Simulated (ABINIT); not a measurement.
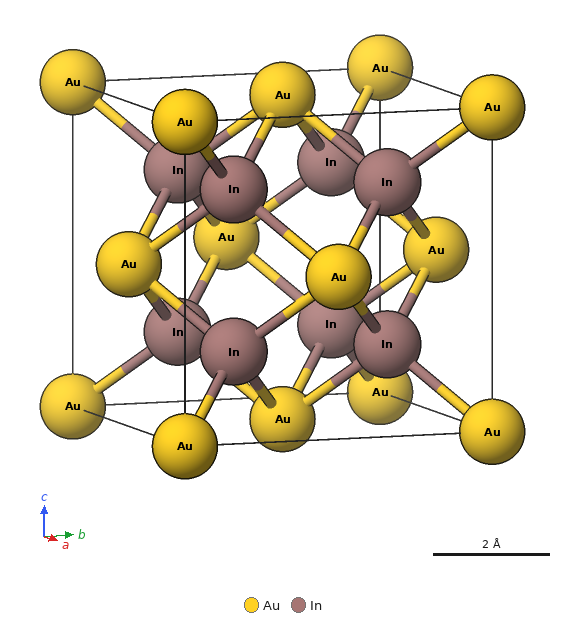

Fig. 1: The input geometry (ball-and-stick view of the cell 4 times as large as that of the calculation, set on its symmetry axes, seen slightly off an axis). An atom can appear more than once, as a periodic image.

## Elastic calculation, with input and output: In$_{2}$Au (part 1 of 3)

System: In$_{2}$Au (Fm-3m, 3 atoms in the cell).
Method: Kohn-Sham DFT of a periodic cell, LDA, HGH LDA, no spin polarisation (ABINIT 10.8.3).

The structure derives from an entry of the Crystallography Open Database.

The input
```
# Datasets
ndtset 2

# Pseudopotentials
pp_dirpath "./"
pseudos "Au.hgh, In.hgh"

# Structure
acell 3*1.0
rprim
     0.0000000000     5.3307138741     5.3307138741
     5.3307138741     0.0000000000     5.3307138741
     5.3307138741     5.3307138741     0.0000000000
ntypat 2
znucl 79 49
natom 3
typat 1 2 2
chkprim 0
chksymtnons 0
tolsym 1.0e-6
xred
            0.0            0.0            0.0
            3/4            3/4            3/4
            1/4            1/4            1/4

# Plane-wave basis
ecut 15.0
ecutsm 0.5

# k points
ngkpt 12 12 12
nshiftk 1
shiftk 0.0 0.0 0.0

# Exchange and correlation
ixc 7

# Bands and occupations
nband 12
occopt 3
tsmear 0.2 eV

# SCF cycle
nstep 80

# Output
prteig 0
prtebands 0
prtwf 0
prtden 0
prtpot 0

# Dataset 1: ground state
kptopt1 1
tolvrs1 1.0e-15
prtwf1 1
tolwfr1 1.0e-14
nbdbuf1 4
nline1 6

# Dataset 2: response at q = 0 to atomic displacements, strain
rfphon2 1
rfstrs2 3
rfatpol2 1 3
rfdir2 1 1 1
getwfk2 1
kptopt2 2
nqpt2 1
qpt2 0.0 0.0 0.0
tolvrs2 1.0e-9
```

File mrgddb.in
```
merged_DDB
In2Au
2
runo_DS1_DDB
runo_DS2_DDB
```

File anaddb.abi
```
ddb_filepath "merged_DDB"
output_file "anaddb.abo"
outdata_prefix "ana"
asr 1
chneut 0
dipdip 0
dieflag 0
enunit 0
elaflag 3
instrflag 1
eivec 1
nph1l 1
qph1l 0.0 0.0 0.0 1.0
```

Launched with:
```bash
mpirun --bind-to none -np 4 abinit run.abi > log 2>&1
mrgddb < mrgddb.in > mrgddb.log 2>&1
anaddb anaddb.abi > anaddb.log 2>&1
```

What the program printed
```
.Version 10.8.3 of ABINIT
 DATASET    1 : space group Fm -3 m (#225); Bravais cF (face-center cubic)
================================================================================
 Values of the parameters that define the memory need for DATASET  1.
     intxc =       0    ionmov =       0      iscf =       7    lmnmax =       6
     lnmax =       6     mgfft =      30  mpssoang =       3    mqgrid =    3001
     natom =       3  nloc_mem =       1    nspden =       1   nspinor =       1
    nsppol =       1      nsym =      48    n1xccc =       0    ntypat =       2
    occopt =       3   xclevel =       1
       mpw =         872          nfft =       27000          nkpt =          72
================================================================================
================================================================================

 DATASET    2 : space group Fm -3 m (#225); Bravais cF (face-center cubic)
================================================================================
 Values of the parameters that define the memory need for DATASET  2 (RF).
     intxc =       0      iscf =       7    lmnmax =       6     lnmax =       6
     mgfft =      30  mpssoang =       3    mqgrid =    3001     natom =       3
  nloc_mem =       1    nspden =       1   nspinor =       1    nsppol =       1
      nsym =      48    n1xccc =       0    ntypat =       2    occopt =       3
   xclevel =       1
      nfft =       27000          nkpt =         868
================================================================================
================================================================================

--------------------------------------------------------------------------------
------------- Echo of variables that govern the present computation ------------
--------------------------------------------------------------------------------
 -outvars: echo values of preprocessed input variables --------
            acell      1.0000000000E+00  1.0000000000E+00  1.0000000000E+00 Bohr
              amu      1.96966540E+02  1.14820000E+02
          chkprim           0
      chksymtnons           0
             ecut      1.50000000E+01 Hartree
           ecutsm      5.00000000E-01 Hartree
           getwfk1          0
           getwfk2          1
                       outvar_i_n : Printing only first  50 k-points.
              ixc           7
           jdtset        1    2
                       outvar_i_n : Printing only first  50 k-points.
           kptopt1          1
           kptopt2          2
         kptrlatt       12    0    0      0   12    0      0    0   12
          kptrlen      9.04652143E+01
            natom           3
            nband1         12
            nband2         12
           nbdbuf1          4
           nbdbuf2          2
           ndtset           2
            ngfft          30      30      30
             nkpt1         72
             nkpt2        868
            nline1          6
            nline2          4
             nqpt1          0
             nqpt2          1
            nstep          80
             nsym          48
           ntypat           2
                       prtocc : prtvol=0, do not print more k-points.
                       prtocc : prtvol=0, do not print more k-points.
           occopt           3
        optdriver1          0
        optdriver2          1
           prtden           0
        prtebands           0
           prteig           0
            prtwf1          1
            prtwf2          0
           rfphon1          0
           rfphon2          1
           rfstrs1          0
           rfstrs2          3
            rprim      0.0000000000E+00  5.3307138741E+00  5.3307138741E+00
                       5.3307138741E+00  0.0000000000E+00  5.3307138741E+00
                       5.3307138741E+00  5.3307138741E+00  0.0000000000E+00
          spgroup         225
           tolsym      1.00000000E-06
           tolvrs1     1.00000000E-15
           tolvrs2     1.00000000E-09
           tolwfr1     1.00000000E-14
           tolwfr2     0.00000000E+00
           tsmear      7.34986444E-03 Hartree
            typat      1  2  2
                       outvars : Printing only first  50 k-points.
           xangst      0.0000000000E+00  0.0000000000E+00  0.0000000000E+00
                       4.2313384472E+00  4.2313384472E+00  4.2313384472E+00
                       1.4104461491E+00  1.4104461491E+00  1.4104461491E+00
            xcart      0.0000000000E+00  0.0000000000E+00  0.0000000000E+00
                       7.9960708112E+00  7.9960708112E+00  7.9960708112E+00
                       2.6653569370E+00  2.6653569370E+00  2.6653569371E+00
             xred      0.0000000000E+00  0.0000000000E+00  0.0000000000E+00
                       7.5000000000E-01  7.5000000000E-01  7.5000000000E-01
                       2.5000000000E-01  2.5000000000E-01  2.5000000000E-01
            znucl       79.00000   49.00000

================================================================================

 chkinp: Checking input parameters for consistency, jdtset=   1.

 chkinp: Checking input parameters for consistency, jdtset=   2.

================================================================================
== DATASET  1 ==================================================================

--- !DatasetInfo
iteration_state: {dtset: 1, }
dimensions: {natom: 3, nkpt: 72, mband: 12, nsppol: 1, nspinor: 1, nspden: 1, mpw: 872, }
cutoff_energies: {ecut:  15.0, pawecutdg:  -1.0, }
electrons: {nelect:   7.00000000E+00, charge:   0.00000000E+00, occopt:   3.00000000E+00, tsmear:   7.34986444E-03, }
meta: {optdriver: 0, ionmov: 0, optcell: 0, iscf: 7, paral_kgb: 0, }
...

 Exchange-correlation functional for the present dataset will be:
  LDA: Perdew-Wang 92 LSD fit to Ceperley-Alder data - ixc=7
  J.P.Perdew and Y.Wang, PRB 45, 13244 (1992)

 Real(R)+Recip(G) space primitive vectors, cartesian coordinates (Bohr,Bohr^-1):
 R(1)=  0.0000000  5.3307139  5.3307139  G(1)= -0.0937961  0.0937961  0.0937961
 R(2)=  5.3307139  0.0000000  5.3307139  G(2)=  0.0937961 -0.0937961  0.0937961
 R(3)=  5.3307139  5.3307139  0.0000000  G(3)=  0.0937961  0.0937961 -0.0937961
 Unit cell volume ucvol=  3.0296057E+02 bohr^3
 Angles (23,13,12)=  6.00000000E+01  6.00000000E+01  6.00000000E+01 degrees

 getcut: wavevector=  0.0000  0.0000  0.0000  ngfft=  30  30  30
         ecut(hartree)=     15.000   => boxcut(ratio)=   2.28503

 getcut : COMMENT -
  Note that boxcut > 2.2 ; recall that boxcut=Gcut(box)/Gcut(sphere) = 2
  is sufficient for exact treatment of convolution.
  Such a large boxcut is a waste : you could raise ecut
  e.g. ecut=   19.580129 Hartrees makes boxcut=2

--- Pseudopotential description ------------------------------------------------
- pspini: atom type   1  psp file is ./Au.hgh
  79.00000   1.00000     10605                znucl, zion, pspdat
    3    1    1    0      2001   0.00000      pspcod,pspxc,lmax,lloc,mmax,r2well

 pspatm : COMMENT -
  the projectors are not normalized,
  so that the KB energies are not consistent with
  definition in PRB44, 8503 (1991).
  However, this does not influence the results obtained hereafter.

- pspini: atom type   2  psp file is ./In.hgh
  49.00000   3.00000     10605                znucl, zion, pspdat
    3    1    2    0      2001   0.00000      pspcod,pspxc,lmax,lloc,mmax,r2well

 pspatm : COMMENT -
  the projectors are not normalized,
  so that the KB energies are not consistent with
  definition in PRB44, 8503 (1991).
  However, this does not influence the results obtained hereafter.

   4.65089145E+01                                ecore*ucvol(ha*bohr**3)
--------------------------------------------------------------------------------

================================================================================

--- !BeginCycle
iteration_state: {dtset: 1, }
solver: {iscf: 7, nstep: 80, nline: 6, wfoptalg: 0, }
tolerances: {tolwfr: 1.00E-14, tolvrs: 1.00E-15, }
...

     iter   Etot(hartree)      deltaE(h)  residm     vres2
 ETOT  1  -4.9265486071606    -4.927E+00 6.836E-03 1.697E+01
 ETOT  2  -4.9327623848478    -6.214E-03 8.533E-07 1.524E+00
 ETOT  3  -4.9329589226053    -1.965E-04 6.433E-05 3.248E-02
 ETOT  4  -4.9329638297102    -4.907E-06 1.056E-06 1.119E-04
 ETOT  5  -4.9329638431446    -1.343E-08 2.126E-09 9.141E-07
 ETOT  6  -4.9329638432266    -8.194E-11 4.255E-11 1.068E-08
 ETOT  7  -4.9329638432281    -1.578E-12 1.005E-13 2.390E-11
 ETOT  8  -4.9329638432281     1.421E-14 8.210E-15 3.643E-14
 ETOT  9  -4.9329638432281     7.994E-15 8.200E-15 3.987E-16

 At SCF step    9  max residual=  8.20E-15 < tolwfr=  1.00E-14 AND vres2   =  3.99E-16 < tolvrs=  1.00E-15 =>converged.

 Cartesian components of stress tensor (hartree/bohr^3)
  sigma(1 1)=  2.64277047E-06  sigma(3 2)=  0.00000000E+00
  sigma(2 2)=  2.64277047E-06  sigma(3 1)=  0.00000000E+00
  sigma(3 3)=  2.64277047E-06  sigma(2 1)=  0.00000000E+00

--- !ResultsGS
iteration_state: {dtset: 1, }
comment   : Summary of ground state results
lattice_vectors:
- [  0.0000000,   5.3307139,   5.3307139, ]
- [  5.3307139,   0.0000000,   5.3307139, ]
- [  5.3307139,   5.3307139,   0.0000000, ]
lattice_lengths: [   7.53877,    7.53877,    7.53877, ]
lattice_angles: [ 60.000,  60.000,  60.000, ] # degrees, (23, 13, 12)
lattice_volume:   3.0296057E+02
convergence: {deltae:  7.994E-15, res2:  3.987E-16, residm:  8.200E-15, diffor: null, }
etotal    :  -4.93296384E+00
entropy   :   0.00000000E+00
fermie    :   1.97058007E-01
cartesian_stress_tensor: # hartree/bohr^3
- [  2.64277047E-06,   0.00000000E+00,   0.00000000E+00, ]
- [  0.00000000E+00,   2.64277047E-06,   0.00000000E+00, ]
- [  0.00000000E+00,   0.00000000E+00,   2.64277047E-06, ]
pressure_GPa:  -7.7753E-02
xred      :
- [  0.0000E+00,   0.0000E+00,   0.0000E+00, Au]
- [  7.5000E-01,   7.5000E-01,   7.5000E-01, In]
- [  2.5000E-01,   2.5000E-01,   2.5000E-01, In]
cartesian_forces: # hartree/bohr
- [ -0.00000000E+00,  -0.00000000E+00,  -0.00000000E+00, ]
- [ -0.00000000E+00,  -0.00000000E+00,  -0.00000000E+00, ]
- [ -0.00000000E+00,  -0.00000000E+00,  -0.00000000E+00, ]
force_length_stats: {min:   0.00000000E+00, max:   0.00000000E+00, mean:   0.00000000E+00, }
...

 Integrated electronic density in atomic spheres:
 ------------------------------------------------
 Atom  Sphere_radius  Integrated_density
    1        2.00000          0.59521311
    2        2.00000          0.76897176
    3        2.00000          0.76897176
================================================================================

 ----iterations are completed or convergence reached----

 Mean square residual over all n,k,spin=   13.046E-16; max=  81.997E-16
 reduced coordinates (array xred) for    3 atoms
       0.000000000000      0.000000000000      0.000000000000
       0.750000000000      0.750000000000      0.750000000000
       0.250000000000      0.250000000000      0.250000000000
 rms dE/dt=  0.0000E+00; max dE/dt=  0.0000E+00; dE/dt below (all hartree)
    1       0.000000000000      0.000000000000      0.000000000000
    2       0.000000000000      0.000000000000      0.000000000000
    3       0.000000000000      0.000000000000      0.000000000000

 cartesian coordinates (angstrom) at end:
    1      0.00000000000000     0.00000000000000     0.00000000000000
    2      4.23133844715666     4.23133844715666     4.23133844715666
    3      1.41044614905222     1.41044614905222     1.41044614905222

 cartesian forces (hartree/bohr) at end:
    1     -0.00000000000000    -0.00000000000000    -0.00000000000000
    2     -0.00000000000000    -0.00000000000000    -0.00000000000000
    3     -0.00000000000000    -0.00000000000000    -0.00000000000000
 frms,max,avg= 0.0000000E+00 0.0000000E+00   0.000E+00  0.000E+00  0.000E+00 h/b

 cartesian forces (eV/Angstrom) at end:
    1     -0.00000000000000    -0.00000000000000    -0.00000000000000
    2     -0.00000000000000    -0.00000000000000    -0.00000000000000
    3     -0.00000000000000    -0.00000000000000    -0.00000000000000
 frms,max,avg= 0.0000000E+00 0.0000000E+00   0.000E+00  0.000E+00  0.000E+00 e/A
 length scales=  1.000000000000  1.000000000000  1.000000000000 bohr
              =  0.529177210544  0.529177210544  0.529177210544 angstroms
 Fermi (or HOMO) energy (hartree) =   0.19706   Average Vxc (hartree)=  -0.32400
 Eigenvalues (hartree) for nkpt=  72  k points:
 kpt#   1, nband= 12, wtk=  0.00058, kpt=  0.0000  0.0000  0.0000 (reduced coord)
  -0.31977    0.26875    0.26875    0.26875    0.40282    0.40282    0.40282    0.41283
   0.45410    0.52553    0.52553    0.52553
      occupation numbers for kpt#   1
   2.00000    0.00012    0.00012    0.00012    0.00000    0.00000    0.00000    0.00000
   0.00000    0.00000    0.00000    0.00000
 prteigrs : prtvol=0 or 1, do not print more k-points.

--- !EnergyTerms
iteration_state     : {dtset: 1, }
comment             : Components of total free energy in Hartree
kinetic             :  2.06160320176114E+00
hartree             :  5.32229932200523E-02
xc                  : -1.82108048880404E+00
Ewald energy        : -5.45662390271305E+00
psp_core            :  1.53514743357024E-01
local_psp           :  1.75579498740718E-01
non_local_psp       : -9.59435343015117E-02
internal            : -4.92972748873967E+00
'-kT*entropy'       : -3.23635448845168E-03
total_energy        : -4.93296384322812E+00
total_energy_eV     : -1.34232784475539E+02
band_energy         : -1.25282509645826E-01
...

 Cartesian components of stress tensor (hartree/bohr^3)
  sigma(1 1)=  2.64277047E-06  sigma(3 2)=  0.00000000E+00
  sigma(2 2)=  2.64277047E-06  sigma(3 1)=  0.00000000E+00
  sigma(3 3)=  2.64277047E-06  sigma(2 1)=  0.00000000E+00

-Cartesian components of stress tensor (GPa)         [Pressure= -7.7753E-02 GPa]
- sigma(1 1)=  7.77529918E-02  sigma(3 2)=  0.00000000E+00
- sigma(2 2)=  7.77529918E-02  sigma(3 1)=  0.00000000E+00
- sigma(3 3)=  7.77529918E-02  sigma(2 1)=  0.00000000E+00

================================================================================
== DATASET  2 ==================================================================

--- !DatasetInfo
iteration_state: {dtset: 2, }
dimensions: {natom: 3, nkpt: 868, mband: 12, nsppol: 1, nspinor: 1, nspden: 1, mpw: 872, }
cutoff_energies: {ecut:  15.0, pawecutdg:  -1.0, }
electrons: {nelect:   7.00000000E+00, charge:   0.00000000E+00, occopt:   3.00000000E+00, tsmear:   7.34986444E-03, }
meta: {optdriver: 1, rfphon: 1, rfstrs: 3, }
...

 mkfilename : getwfk/=0, take file _WFK from output of DATASET   1.

 Exchange-correlation functional for the present dataset will be:
  LDA: Perdew-Wang 92 LSD fit to Ceperley-Alder data - ixc=7
  J.P.Perdew and Y.Wang, PRB 45, 13244 (1992)

 Real(R)+Recip(G) space primitive vectors, cartesian coordinates (Bohr,Bohr^-1):
 R(1)=  0.0000000  5.3307139  5.3307139  G(1)= -0.0937961  0.0937961  0.0937961
 R(2)=  5.3307139  0.0000000  5.3307139  G(2)=  0.0937961 -0.0937961  0.0937961
 R(3)=  5.3307139  5.3307139  0.0000000  G(3)=  0.0937961  0.0937961 -0.0937961
 Unit cell volume ucvol=  3.0296057E+02 bohr^3
 Angles (23,13,12)=  6.00000000E+01  6.00000000E+01  6.00000000E+01 degrees
 setup1 : take into account q-point for computing boxcut.

 getcut: wavevector=  0.0000  0.0000  0.0000  ngfft=  30  30  30
         ecut(hartree)=     15.000   => boxcut(ratio)=   2.28503

 getcut : COMMENT -
  Note that boxcut > 2.2 ; recall that boxcut=Gcut(box)/Gcut(sphere) = 2
  is sufficient for exact treatment of convolution.
  Such a large boxcut is a waste : you could raise ecut
  e.g. ecut=   19.580129 Hartrees makes boxcut=2

--------------------------------------------------------------------------------

 symkchk : k-point set has full space-group symmetry.

 ==>  initialize data related to q vector <==

 The list of irreducible perturbations for this q vector is:
    1)    idir= 1    ipert=   1
    2)    idir= 1    ipert=   2
    3)    idir= 1    ipert=   6
    4)    idir= 2    ipert=   6
    5)    idir= 3    ipert=   6
    6)    idir= 1    ipert=   7
    7)    idir= 2    ipert=   7
    8)    idir= 3    ipert=   7

================================================================================
```

A run of the LDA elastic-constant calculation behind this (3 atoms in its input) took 4.9 min (wall time) on 4 MPI ranks of AMD EPYC 7571. The host was shared with other jobs, which can slow a run.
